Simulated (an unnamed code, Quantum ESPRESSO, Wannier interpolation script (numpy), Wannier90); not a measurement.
# W: intrinsic spin Hall effect, part 3 of 3

Aim: the intrinsic spin Hall conductivity of W and its change with filling.

Quantum ESPRESSO and Wannier90; PBE, plane waves, spinors with spin–orbit coupling; Wannier interpolation.

So far. Step 8 (Berry-phase sums): The model follows the run's bands within 1.5 eV of the Fermi energy to 16 meV r.m.s. and 61 meV at worst, inside the 50 and 400 meV that were set as limits. Step 8 (Berry-phase sums): On the meshes from coarse to fine the spin Hall component z:xy at 100 K reads -808, -812 and -810 (hbar/e) S/cm. The last step changes it by under 1 %, so at the Fermi energy the sum has settled for this model.

## Step 9: Spin Hall conductivity by postw90

Level of this step: PBE plane-wave DFT on spinors with spin-orbit coupling, PseudoDojo norm-conserving fully relativistic potentials; Wannier interpolation, rigid bands, intrinsic parts (Wannier90).

postw90 gives one component by its own formula, as a check of size and sign.

Input file w.win:

```
(the same file with)
berry = true
berry_task = shc
shc_method = qiao
berry_kmesh = 30 30 30
shc_alpha = 1
shc_beta = 2
shc_gamma = 3
kubo_adpt_smr = false
kubo_smr_fixed_en_width = 0.05
fermi_energy_min = 21.6628
fermi_energy_max = 23.6628
fermi_energy_step = 0.1
```

Launch:

```console
$ OMP_NUM_THREADS=1 mpirun -n 4 postw90.x w > shc.out
```

Log:

```text
[excerpt: banners, tables of k-points and intermediate centres left out]
                                    SYSTEM
                                    ------
                              Lattice Vectors (Ang)
                    a_1    -1.582345   1.582345   1.582345
                    a_2     1.582345  -1.582345   1.582345
                    a_3     1.582345   1.582345  -1.582345
                   Unit Cell Volume:      15.84760  (Ang^3)
                        Reciprocal-Space Vectors (Ang^-1)
                    b_1     0.000000   1.985403   1.985403
                    b_2     1.985403   0.000000   1.985403
                    b_3     1.985403   1.985403   0.000000
 *----------------------------------------------------------------------------*
 |   Site       Fractional Coordinate          Cartesian Coordinate (Ang)     |
 +----------------------------------------------------------------------------+
 | w    1   0.00000   0.00000   0.00000   |    0.00000   0.00000   0.00000    |
 *----------------------------------------------------------------------------*
 *-------------------------------- POSTW90 -----------------------------------*
 |  Number of Wannier Functions               :                18             |
 |  Number of electrons per state             :                 1             |
 |  Scissor shift applied to conduction bands :             0.000             |
 |  Number of valence bands                   :       not defined             |
 |  Fermi energy     :      21 steps from   21.663 to   23.663 eV             |
 |  Output verbosity (1=low, 5=high)          :                 1             |
 |  Timing Level (1=low, 5=high)              :                 1             |
 |  Optimisation (0=memory, 3=speed)          :                 3             |
[... cut ...]
 +----------------------------------------------------------------------------+
 | Completeness relation is fully satisfied [Eq. (B1), PRB 56, 12847 (1997)]  |
 +----------------------------------------------------------------------------+
 |                  b_k Vectors (Ang^-1) and Weights (Ang^2)                  |
 |                  ----------------------------------------                  |
 |            No.         b_k(x)      b_k(y)      b_k(z)        w_b           |
 |            ---        --------------------------------     --------        |
 +----------------------------------------------------------------------------+
 |                           b_k Directions (Ang^-1)                          |
 |                           -----------------------                          |
 |            No.           x           y           z                         |
 |            ---        --------------------------------                     |
 +----------------------------------------------------------------------------+
 Reading restart information from file w.chk :
 written on   at 00:03:49 ... done
 Reading overlaps from w.mmn in get_AA_R
 Reading spin matrices from w.spn in get_SS_R : Created
 Reading spin matrices from w.spn in get_SHC_R : Created
 Reading overlaps from w.mmn in get_SHC_R
 Properties calculated in module  b e r r y
   * Spin Hall Conductivity
     Qiao's SHC (Phys.Rev.B 98.214402)
     Fermi energy scan
 Calculation started
 Interpolation grid: 30 30 30
 Using fixed smearing
       fixed smearing width    0.050 eV
 Output data files related to Spin Hall conductivity:
   * w-shc-fermiscan.dat
 All done: postw90 exiting
```

Hardware: 4 MPI ranks of Arm Neoverse V2, shared host.

T = 0 K, mesh [30, 30, 30]. Table of spin Hall conductivity, z:xy by shift of the Fermi energy, zero at the Fermi energy typed for the model:

```
shift of the Fermi energy (eV)  spin Hall conductivity, z:xy ((hbar/e) S/cm)
                        -1.000                                         -1067
                        -0.900                                         -1090
                        -0.800                                         -1027
                        -0.700                                         -1019
                        -0.600                                          -984
                        -0.500                                          -930
                        -0.400                                          -919
                        -0.300                                          -883
                        -0.200                                          -883
                        -0.100                                          -803
                         0.000                                          -710
                         0.100                                          -669
                         0.200                                          -645
                         0.300                                          -647
                         0.400                                          -580
                         0.500                                          -493
                         0.600                                          -444
                         0.700                                          -418
                         0.800                                          -366
                         0.900                                          -353
                         1.000                                          -331
```

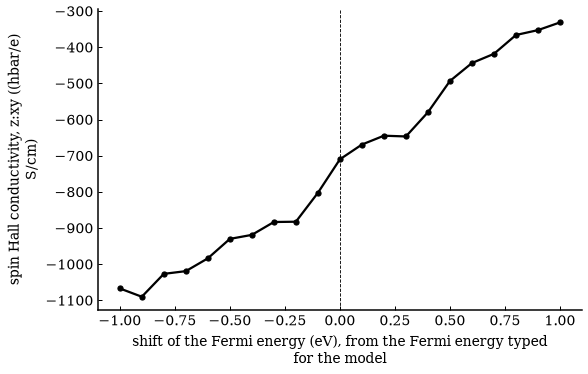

Spin Hall conductivity, z:xy, plotted against shift of the Fermi energy.

The scan is centred on the Fermi energy typed for the model. At zero temperature and on this coarse mesh it is a rough check: at zero shift it gives -710, and the dense sum at 100 K gave -810 for this component, at a Fermi energy moved by -75 meV. The two also damp close pairs of states differently (0.05 and 0.02 eV), which matters where spin–orbit splittings are that small.

## Step 10: A check by hand

The volume an atom is 15.85 Å³, and its cube root, d = 2.51 Å, serves as a length scale. One conductance quantum over that length gives (e²/h)/d = 3.874×10⁻⁵ S / 2.51×10⁻⁸ cm = 1543 S/cm. The computed -810 (ħ/e) × S/cm is -0.52 of that. For a sample with a resistivity of 50 μΩ cm (σ = 2×10⁴ S/cm, a value assumed for the example) the spin Hall angle, θ = (2e/ħ) σ_s/σ, would be 2 × -810/20000 = -8.1 %; authors who leave out the factor 2 quote half of that.

## Step 11: Results

```
spin Hall conductivity z:xy (spin:current,field) at 100 K                       : -810 (hbar/e) S/cm
orbital Hall conductivity z:xy at 100 K, atom-centred L of all projected shells : 4865 (hbar/e) S/cm
Wannier functions                                                               : 18, miss along the path 16 meV r.m.s. near the Fermi energy
```

The spin Hall conductivity z:xy is -810 (hbar/e) S/cm, a sizeable value. Within ±1.0 eV this spin Hall component is largest in size, about -1104, with the Fermi energy shifted by -0.85 eV; away from zero shift the mesh wasn't checked. Along the transition series the intrinsic spin Hall conductivity tends to be negative up to about seven s and d electrons an atom and positive beyond, following the sign of L·S. This crystal has 6, and its sign follows the trend. Only the intrinsic part is computed; wherever there are carriers, scattering adds side-jump and skew parts of either sign.

[Logs and program files are shortened in this print: banners, set-up blocks, solver, clock and traceback lines can be left out without a mark of their own.]

[Logs are printed without paths, hosts, clocks, repeated set-up lines and the standing remarks that a program may print on its own settings, such as how far it seeks lower states.]

[Hosts, paths, dates, database ids (printed as entryN), source tags and the programs' standing remarks are cut or masked in the printed files.]

[Where a cell is said to come from a database of computed structures, the database is the Materials Project.]

[Lattice constants of own cells that a recipe calls measured were typed without a cited source.]

[This study's Quantum ESPRESSO runs used version 7.5.]
